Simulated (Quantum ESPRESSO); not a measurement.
## BN under uniaxial strain along [110]

How do the gap, the valleys and the masses of BN change under stress along [110]? The cell was relaxed beforehand at this level; its volume lies 1.5 % under that of the starting entry.

Main program and level: Quantum ESPRESSO 7.5; DFT PBEsol, scalar-relativistic, plane waves, GBRV ultrasoft pseudopotentials.

### Step 1. The starting structure

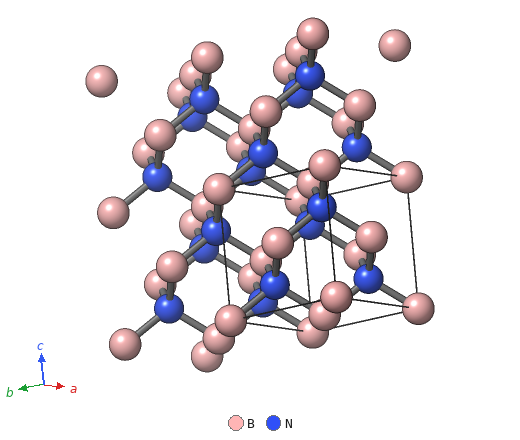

The starting structure, seen from a free direction (boron pink, nitrogen blue). 1×2×2 cells are drawn. This picture shows the conventional cell, with its axes. Bonds to atoms that aren't drawn are left out. Some periodic images of atoms are drawn too.

### Step 2. Ground state

The ground state of the cell from which the strained cells are made.

Contents of scf.in:

```
&CONTROL
  calculation = 'scf'
  prefix      = 'x'
  outdir      = './tmp'
  pseudo_dir  = './pseudo'
  tprnfor     = .true.
  tstress     = .true.
/
&SYSTEM
  ibrav       = 0
  nat         = 2
  ntyp        = 2
  ecutwfc     = 45.0
  ecutrho     = 270.0
  occupations = 'fixed'
  nbnd        = 6
/
&ELECTRONS
  conv_thr         = 1.0d-12
  mixing_beta      = 0.7
  electron_maxstep = 100
/
ATOMIC_SPECIES
 B      10.8100  B.upf
 N      14.0070  N.upf
CELL_PARAMETERS angstrom
     0.000000000    1.803680610    1.803680610
     1.803680610    0.000000000    1.803680610
     1.803680610    1.803680610    0.000000000
ATOMIC_POSITIONS crystal
 B      0.000000000   0.000000000   0.000000000
 N      0.250000000   0.250000000   0.250000000
K_POINTS automatic
 8 8 8 0 0 0
```

Run with:

```
> OMP_NUM_THREADS=1 mpirun -n 3 pw.x -nk 3 -in scf.in > scf.out
```

The log of the run:

```text
Program PWSCF v.7.5

     This program is part of the open-source Quantum ESPRESSO suite
     for quantum simulation of materials; please cite
         "P. Giannozzi et al., J. Phys.:Condens. Matter 21 395502 (2009);
         "P. Giannozzi et al., J. Phys.:Condens. Matter 29 465901 (2017);
         "P. Giannozzi et al., J. Chem. Phys. 152 154105 (2020);
     in publications or presentations arising from this work. More details at

     Message from routine setup:
[...]
Total force =     0.000000     Total SCF correction =     0.000000

     Computing stress (Cartesian axis) and pressure

          total   stress  (Ry/bohr**3)                   (kbar)     P=        0.23
[...]
0.00000000   0.00000159  -0.00000000            0.00        0.23       -0.00
  -0.00000000  -0.00000000   0.00000159           -0.00       -0.00        0.23

     Writing all to output data dir ./tmp/x.save/ :
     XML data file, charge density, pseudopotentials, collected wavefunctions

   JOB DONE.
[key lines of the parts left out:]
!    total energy              =     -26.64809740 Ry
convergence has been achieved in  11 iterations
```

Run time: 3.9 s. Hardware: 3 MPI ranks of Intel Xeon at 2.80GHz (Skylake/Cascade Lake), shared host; peak memory 0.08 GiB; 9 s of CPU time.

A gap read on the k-mesh alone can miss the band edges.

This step gave:

- free energy: -362.5658 eV
- energy per atom: -181.2829 eV
- volume per atom: 5.868 Å³
- pressure: 0.02300 GPa
- gap on the ground-state mesh: 4.291 eV

At this level the gap is 4.29 eV on the k-mesh of the self-consistent run, which can miss the band edges.

### Step 3. Cell, strain +0 %

The unstrained member of the series.

scf.in: that of step 2 with these lines changed.

```diff
@@ -14,7 +14,8 @@
   ecutrho     = 270.0
-  occupations = 'fixed'
-  nbnd        = 6
+  occupations = 'smearing'
+  smearing    = 'gaussian'
+  degauss     = 0.001
 /
 &ELECTRONS
-  conv_thr         = 1.0d-12
+  conv_thr         = 1.0d-10
   mixing_beta      = 0.7
@@ -26,4 +27,4 @@
 CELL_PARAMETERS angstrom
-     0.000000000    1.803680610    1.803680610
-     1.803680610    0.000000000    1.803680610
+    -0.000021111    1.803701721    1.803719814
+     1.803701721   -0.000021111    1.803719814
      1.803680610    1.803680610    0.000000000
```

The log of the run:

```text
[banner, memory and clock lines left out]
Program PWSCF v.7.5

     Message from routine setup:
     using ibrav=0 with symmetry is DISCOURAGED, use correct ibrav instead

     G-vector sticks info

     bravais-lattice index     =            0
     lattice parameter (alat)  =       4.8204  a.u.
     unit-cell volume          =      79.2000 (a.u.)^3
     number of atoms/cell      =            2
     number of atomic types    =            2
[...]
Total force =     0.000003     Total SCF correction =     0.000000

     Computing stress (Cartesian axis) and pressure

          total   stress  (Ry/bohr**3)                   (kbar)     P=        0.05
   0.00000051   0.00000073  -0.00000000            0.07        0.11       -0.00
   0.00000073   0.00000051   0.00000000            0.11        0.07        0.00
   0.00000000  -0.00000000   0.00000009            0.00       -0.00        0.01

     XML data file, charge density, pseudopotentials, collected wavefunctions
[key lines of the parts left out:]
!    total energy              =     -26.64809740 Ry
the Fermi energy is    14.8946 ev
convergence has been achieved in   8 iterations
```

Run time: 6.6 s. Hardware: 3 MPI ranks; peak memory 0.08 GiB.

The pressure is 0.01 GPa.

The run ends at a pressure of 0.01 GPa.

### Step 4. Band edges, strain +0 %

The curvature is taken from levels at small steps around each extremum, in 13 directions and at two step lengths.

Contents of bands.in:

```
&CONTROL
  verbosity = 'high'
  calculation = 'bands'
  prefix      = 'x'
  outdir      = './tmp'
  pseudo_dir  = './pseudo'
/
&SYSTEM
  nbnd = 12
  ibrav       = 0
  nat         = 2
  ntyp        = 2
  ecutwfc     = 45.0
  ecutrho     = 270.0
  occupations = 'smearing'
  smearing    = 'gaussian'
  degauss     = 0.001
/
&ELECTRONS
  diago_full_acc = .true.
  diago_thr_init = 1.0d-9
  conv_thr         = 1.0d-10
  mixing_beta      = 0.7
  electron_maxstep = 100
/
ATOMIC_SPECIES
 B      10.8100  B.upf
 N      14.0070  N.upf
CELL_PARAMETERS angstrom
    -0.000021111    1.803701721    1.803719814
     1.803701721   -0.000021111    1.803719814
     1.803680610    1.803680610    0.000000000
ATOMIC_POSITIONS crystal
 B      0.000000000   0.000000000   0.000000000
 N      0.250000000   0.250000000   0.250000000
K_POINTS crystal
 212
   0.000000000 -0.500000000 -0.500000000 1
  -0.000000135 -0.488517278 -0.488517413 1
   0.011482722 -0.500000134 -0.488517413 1
   0.011482837 -0.488517163 -0.500000000 1
   0.008119415 -0.491880584 -0.483761169 1
  -0.008119606 -0.491880394 -0.500000000 1
   0.008119497 -0.483760898 -0.491880585 1
  -0.008119687 -0.500000081 -0.491880585 1
      [... 204 more points cut here ...]
```

Run with:

```
> OMP_NUM_THREADS=1 mpirun -n 3 pw.x -nk 3 -in bands.in > bands.out
```

The log of the run:

```text
[banner, memory and clock lines left out]
Program PWSCF v.7.5

     Atomic positions and unit cell read from directory:
     ./tmp/x.save/

     Message from routine setup:
     using ibrav=0 with symmetry is DISCOURAGED, use correct ibrav instead

     G-vector sticks info

     bravais-lattice index     =            0
     lattice parameter (alat)  =       4.8204  a.u.
     unit-cell volume          =      79.2000 (a.u.)^3
     number of atoms/cell      =            2
     number of atomic types    =            2
     number of electrons       =         8.00
[...]
31.9676  38.5254  44.8086  44.8089

          k =-0.7071 0.0162 0.0000 (   398 PWs)   bands (ev):

    -3.4000   2.2249   6.2472   6.2496  15.5421  20.3712  29.2155  29.2275
    31.9677  38.5104  44.7486  44.7869

          k =-0.7071-0.0000 0.0162 (   398 PWs)   bands (ev):

    -3.4000   2.2249   6.2472   6.2496  15.5421  20.3712  29.2153  29.2277
    31.9677  38.5104  44.7483  44.7872

     [... levels at further points cut ...]
          k = 0.0530 0.0155-0.0188 (   409 PWs)   bands (ev):

    -9.0332  10.9727  11.1042  11.1682  19.9789  20.1904  20.2003  21.8115
    35.6990  37.1741  38.4236  39.4620

     XML data file, pseudopotentials, collected wavefunctions
```

Elapsed: 9.3 s, on 3 MPI ranks; peak memory 0.08 GiB.

Principal masses from central differences at 0.008 and 0.03 1/Å; none where several bands meet, where no mass tensor could be fitted or where the gap at the point is too small for a parabola; 0.04 and 0.08 1/Å away from Γ, extrapolated to zero step, since the plane-wave count jumps with k; further search points (duplicates, points on the flank of a listed extremum, points without a mass tensor) are left out. Band extrema:

| band | point | k1 | k2 | k3 | valleys in the zone | degeneracy | E - E_VBM (eV) | direct gap there (eV) | m1 (m_e) | m2 (m_e) | m3 (m_e) | DOS mass of one valley (m_e) | conductivity mass (m_e) | non-parabolicity (1/eV) |
| --- | --- | --- | --- | --- | --- | --- | --- | --- | --- | --- | --- | --- | --- | --- |
| conduction | (0,-0.5,-0.5) | 0 | -0.5 | -0.5 | 3 | 1 | 4.291 | 9.264 | 0.295 | 0.295 | 0.894 | 0.427 | 0.379 | - |
| valence | Γ | 0 | 0 | 0 | 1 | 3 | 0 | 8.799 | - | - | - | - | - | - |

The gap is 4.291 eV.

### Step 5. Cell, strain -0.5 %

The strain along the axis is imposed. The two axes across it are adjusted in a few runs until their stresses vanish, with the ions relaxed where symmetry leaves them free; the last run is shown.

Contents of relax.in:

```
&CONTROL
  calculation   = 'relax'
  prefix        = 'x'
  outdir        = './tmp'
  pseudo_dir    = './pseudo'
  tprnfor       = .true.
  tstress       = .true.
  forc_conv_thr = 1.5d-04
  etot_conv_thr = 1.0d-06
  nstep         = 40
/
&SYSTEM
  ibrav       = 0
  nat         = 2
  ntyp        = 2
  ecutwfc     = 45.0
  ecutrho     = 270.0
  occupations = 'smearing'
  smearing    = 'gaussian'
  degauss     = 0.001
/
&ELECTRONS
  conv_thr         = 1.0d-10
  mixing_beta      = 0.7
  electron_maxstep = 100
/
&IONS
/
ATOMIC_SPECIES
 B      10.8100  B.upf
 N      14.0070  N.upf
CELL_PARAMETERS angstrom
    -0.004470759    1.799132966    1.805824889
     1.799132966   -0.004470759    1.805824889
     1.794662207    1.794662207    0.000000000
ATOMIC_POSITIONS crystal
 B      0.000000000   0.000000000   0.000000000
 N      0.250000000   0.250000000   0.250000000
K_POINTS automatic
 8 8 8 0 0 0
```

Run with:

```
> OMP_NUM_THREADS=1 mpirun -n 3 pw.x -nk 3 -in relax.in > relax.out
```

The log of the run:

```text
[banner, memory and clock lines left out]
Program PWSCF v.7.5

     Message from routine setup:
     using ibrav=0 with symmetry is DISCOURAGED, use correct ibrav instead

     G-vector sticks info

     bravais-lattice index     =            0
     lattice parameter (alat)  =       4.8171  a.u.
     unit-cell volume          =      78.8907 (a.u.)^3
     number of atoms/cell      =            2
     number of atomic types    =            2
[...]
bfgs converged in   2 scf cycles and   1 bfgs steps
     (criteria: energy <  1.0E-06 Ry, force <  1.5E-04 Ry/Bohr)

     End of BFGS Geometry Optimization

     Final energy             =     -26.6480327935 Ry

     File ./tmp/x.bfgs deleted, as requested
Begin final coordinates

ATOMIC_POSITIONS (crystal)
B               -0.0000745050       -0.0000745050        0.0000745050
N                0.2500745050        0.2500745050        0.2499254950
End final coordinates

     XML data file, charge density, pseudopotentials, collected wavefunctions
[key lines of the parts left out:]
!    total energy              =     -26.64803279 Ry
the Fermi energy is    14.9967 ev
convergence has been achieved in   3 iterations
```

The job ended after 8.5 s (3 MPI ranks; peak memory 0.21 GiB).

No atom moved by 0.005 Å in the relaxation.

With a free strain of -0.00 % and +0.12 %, built into this cell, the stress on the free axes is gone.

### Step 6. Band edges, strain -0.5 %

Contents of bands.in:

```
&CONTROL
  verbosity = 'high'
  calculation   = 'bands'
  prefix        = 'x'
  outdir        = './tmp'
  pseudo_dir    = './pseudo'
/
&SYSTEM
  nbnd = 12
  ibrav       = 0
  nat         = 2
  ntyp        = 2
  ecutwfc     = 45.0
  ecutrho     = 270.0
  occupations = 'smearing'
  smearing    = 'gaussian'
  degauss     = 0.001
/
&ELECTRONS
  diago_full_acc = .true.
  diago_thr_init = 1.0d-9
  conv_thr         = 1.0d-10
  mixing_beta      = 0.7
  electron_maxstep = 100
/
ATOMIC_SPECIES
 B      10.8100  B.upf
 N      14.0070  N.upf
CELL_PARAMETERS angstrom
    -0.004470759    1.799132966    1.805824889
     1.799132966   -0.004470759    1.805824889
     1.794662207    1.794662207    0.000000000
ATOMIC_POSITIONS crystal
 B     -0.000074505  -0.000074505   0.000074505
 N      0.250074505   0.250074505   0.249925495
K_POINTS crystal
 318
   0.000000000  0.500000000  0.500000000 1
  -0.000028462  0.511453636  0.511425174 1
   0.011453636  0.499971538  0.511425174 1
   0.011496238  0.511496238  0.500000000 1
   0.008078818  0.508078818  0.516157637 1
  -0.008119069  0.508119069  0.500000000 1
   0.008108943  0.516228012  0.508078818 1
  -0.008149193  0.499969876  0.508078818 1
      [... 310 more points cut here ...]
```

Run with:

```
> OMP_NUM_THREADS=1 mpirun -n 3 pw.x -nk 3 -in bands.in > bands.out
```

The log of the run:

```text
[banner, memory and clock lines left out]
Program PWSCF v.7.5

     Atomic positions and unit cell read from directory:
     ./tmp/x.save/

     Message from routine setup:
     using ibrav=0 with symmetry is DISCOURAGED, use correct ibrav instead

     G-vector sticks info

     bravais-lattice index     =            0
     lattice parameter (alat)  =       4.8171  a.u.
     unit-cell volume          =      78.8907 (a.u.)^3
     number of atoms/cell      =            2
     number of atomic types    =            2
     number of electrons       =         8.00
[...]
32.1265  38.6789  44.8719  44.9742

          k = 0.7084 0.0180 0.0000 (   396 PWs)   bands (ev):

    -3.3429   2.2805   6.2737   6.2772  15.5879  20.4271  29.3222  29.3691
    32.1266  38.6637  44.8483  44.9147

          k = 0.7084 0.0018 0.0162 (   394 PWs)   bands (ev):

    -3.3429   2.2805   6.2748   6.2762  15.5879  20.4271  29.3104  29.3798
    32.1266  38.6639  44.8124  44.9529

     [... levels at further points cut ...]
          k = 0.0369-0.0006-0.0187 (   409 PWs)   bands (ev):

    -9.0426  11.1537  11.2275  11.2720  20.0545  20.1903  20.2279  21.8531
    35.9337  37.8421  38.6136  39.6591

     XML data file, pseudopotentials, collected wavefunctions
```

It took 11 s on 3 MPI ranks; peak memory 0.21 GiB.

Principal masses from central differences at 0.008 and 0.03 1/Å; none where several bands meet, where no mass tensor could be fitted or where the gap at the point is too small for a parabola; 0.04 and 0.08 1/Å away from Γ, extrapolated to zero step, since the plane-wave count jumps with k; further search points (duplicates, points on the flank of a listed extremum, points without a mass tensor) are left out; none for the valence maximum, since another band lies close below it and the curvature changes within a few kT or between the two step lengths. Band extrema:

| band | point | k1 | k2 | k3 | valleys in the zone | degeneracy | E - E_VBM (eV) | direct gap there (eV) | m1 (m_e) | m2 (m_e) | m3 (m_e) | DOS mass of one valley (m_e) | conductivity mass (m_e) | non-parabolicity (1/eV) |
| --- | --- | --- | --- | --- | --- | --- | --- | --- | --- | --- | --- | --- | --- | --- |
| conduction | (0,0.5,0.5) | 0 | 0.5 | 0.5 | 2 | 1 | 4.246 | 9.282 | 0.294 | 0.295 | 0.884 | 0.424 | 0.378 | - |
| conduction | (0.5,0.5,0) | 0.5 | 0.5 | 0 | 1 | 1 | 4.309 | 9.245 | 0.287 | 0.301 | 0.888 | 0.424 | 0.378 | - |
| valence | Γ | 0 | 0 | 0 | 1 | 1 | 0 | 8.717 | - | - | - | - | - | - |

The gap is 4.246 eV, -45 meV against the first member of the series.

### Step 7. Cell, strain +0.5 %

relax.in: that of step 5 with these lines changed.

```diff
@@ -32,5 +32,5 @@
 CELL_PARAMETERS angstrom
-    -0.004470759    1.799132966    1.805824889
-     1.799132966   -0.004470759    1.805824889
-     1.794662207    1.794662207    0.000000000
+     0.004443186    1.808255827    1.801633903
+     1.808255827    0.004443186    1.801633903
+     1.812699013    1.812699013    0.000000000
 ATOMIC_POSITIONS crystal
```

Run with:

```
> OMP_NUM_THREADS=1 mpirun -n 3 pw.x -nk 3 -in relax.in > relax.out
```

The log of the run:

```text
[banner, memory and clock lines left out]
Program PWSCF v.7.5

     Message from routine setup:
     using ibrav=0 with symmetry is DISCOURAGED, use correct ibrav instead

     G-vector sticks info

     bravais-lattice index     =            0
     lattice parameter (alat)  =       4.8237  a.u.
     unit-cell volume          =      79.5079 (a.u.)^3
     number of atoms/cell      =            2
     number of atomic types    =            2
[...]
bfgs converged in   2 scf cycles and   1 bfgs steps
     (criteria: energy <  1.0E-06 Ry, force <  1.5E-04 Ry/Bohr)

     End of BFGS Geometry Optimization

     Final energy             =     -26.6480404063 Ry

     File ./tmp/x.bfgs deleted, as requested
Begin final coordinates

ATOMIC_POSITIONS (crystal)
B                0.0000640480        0.0000640480       -0.0000640480
N                0.2499359520        0.2499359520        0.2500640480
End final coordinates

     XML data file, charge density, pseudopotentials, collected wavefunctions
[key lines of the parts left out:]
!    total energy              =     -26.64804041 Ry
the Fermi energy is    14.8268 ev
convergence has been achieved in   3 iterations
```

Run time: 6.3 s. Hardware: 3 MPI ranks; peak memory 0.21 GiB.

Hardly anything moved in the relaxation; the energy changed by under 0.2 meV an atom.

With a free strain of +0.01 % and -0.11 %, built into this cell, the stress on the free axes is gone.

### Step 8. Band edges, strain +0.5 %

Contents of bands.in:

```
&CONTROL
  verbosity = 'high'
  calculation   = 'bands'
  prefix        = 'x'
  outdir        = './tmp'
  pseudo_dir    = './pseudo'
/
&SYSTEM
  nbnd = 12
  ibrav       = 0
  nat         = 2
  ntyp        = 2
  ecutwfc     = 45.0
  ecutrho     = 270.0
  occupations = 'smearing'
  smearing    = 'gaussian'
  degauss     = 0.001
/
&ELECTRONS
  diago_full_acc = .true.
  diago_thr_init = 1.0d-9
  conv_thr         = 1.0d-10
  mixing_beta      = 0.7
  electron_maxstep = 100
/
ATOMIC_SPECIES
 B      10.8100  B.upf
 N      14.0070  N.upf
CELL_PARAMETERS angstrom
     0.004443186    1.808255827    1.801633903
     1.808255827    0.004443186    1.801633903
     1.812699013    1.812699013    0.000000000
ATOMIC_POSITIONS crystal
 B      0.000064048   0.000064048  -0.000064048
 N      0.249935952   0.249935952   0.250064048
K_POINTS crystal
 318
   0.000000000  0.500000000  0.500000000 1
   0.000028286  0.511511714  0.511540000 1
   0.011511714  0.500028286  0.511540000 1
   0.011469558  0.511469558  0.500000000 1
   0.008160013  0.508160012  0.516320025 1
  -0.008120010  0.508120010  0.500000000 1
   0.008130203  0.516250213  0.508160012 1
  -0.008090200  0.500029809  0.508160012 1
      [... 310 more points cut here ...]
```

Run with:

```
> OMP_NUM_THREADS=1 mpirun -n 3 pw.x -nk 3 -in bands.in > bands.out
```

The log of the run:

```text
[banner, memory and clock lines left out]
Program PWSCF v.7.5

     Atomic positions and unit cell read from directory:
     ./tmp/x.save/

     Message from routine setup:
     using ibrav=0 with symmetry is DISCOURAGED, use correct ibrav instead

     G-vector sticks info

     bravais-lattice index     =            0
     lattice parameter (alat)  =       4.8237  a.u.
     unit-cell volume          =      79.5079 (a.u.)^3
     number of atoms/cell      =            2
     number of atomic types    =            2
     number of electrons       =         8.00
[...]
31.8157  38.3711  44.6449  44.7448

          k = 0.7058 0.0145-0.0000 (   404 PWs)   bands (ev):

    -3.4560   2.1699   6.2214   6.2229  15.4969  20.3163  29.0574  29.1305
    31.8157  38.3562  44.5848  44.7240

          k = 0.7058-0.0017 0.0163 (   404 PWs)   bands (ev):

    -3.4560   2.1699   6.2203   6.2239  15.4970  20.3164  29.0708  29.1182
    31.8158  38.3560  44.6228  44.6838

     [... levels at further points cut ...]
          k = 0.0340-0.0035-0.0188 (   411 PWs)   bands (ev):

    -9.0822  11.0536  11.0889  11.1593  19.9112  19.9831  20.0719  21.5941
    35.6726  37.6395  38.5054  39.3075

     XML data file, pseudopotentials, collected wavefunctions
```

It took 9.4 s on 3 MPI ranks; peak memory 0.21 GiB.

Principal masses from central differences at 0.008 and 0.03 1/Å; none where several bands meet, where no mass tensor could be fitted or where the gap at the point is too small for a parabola; 0.04 and 0.08 1/Å away from Γ, extrapolated to zero step, since the plane-wave count jumps with k; further search points (duplicates, points on the flank of a listed extremum, points without a mass tensor) are left out; none for the valence maximum, since another band lies close below it and the curvature changes within a few kT or between the two step lengths. Band extrema:

| band | point | k1 | k2 | k3 | valleys in the zone | degeneracy | E - E_VBM (eV) | direct gap there (eV) | m1 (m_e) | m2 (m_e) | m3 (m_e) | DOS mass of one valley (m_e) | conductivity mass (m_e) | non-parabolicity (1/eV) |
| --- | --- | --- | --- | --- | --- | --- | --- | --- | --- | --- | --- | --- | --- | --- |
| conduction | (0,0.5,0.5) | 0 | 0.5 | 0.5 | 2 | 1 | 4.285 | 9.244 | 0.293 | 0.294 | 0.888 | 0.425 | 0.378 | - |
| conduction | (0.5,0.5,0) | 0.5 | 0.5 | 0 | 1 | 1 | 4.219 | 9.182 | 0.288 | 0.302 | 0.888 | 0.426 | 0.379 | - |
| valence | Γ | 0 | 0 | 0 | 1 | 1 | 0 | 8.703 | - | - | - | - | - | - |

The gap is 4.219 eV, -72 meV against the first member of the series.

(Part 1 of 3 ends here.)

[Launcher and loader lines and one remark on files are left out of these logs.]

[Logs are printed without paths, hosts, clocks, repeated set-up lines and the standing remarks that a program may print on its own settings, such as how far it seeks lower states.]

[Hosts, paths, dates, database ids (printed as entryN), source tags and the programs' standing remarks are cut or masked in the printed files.]
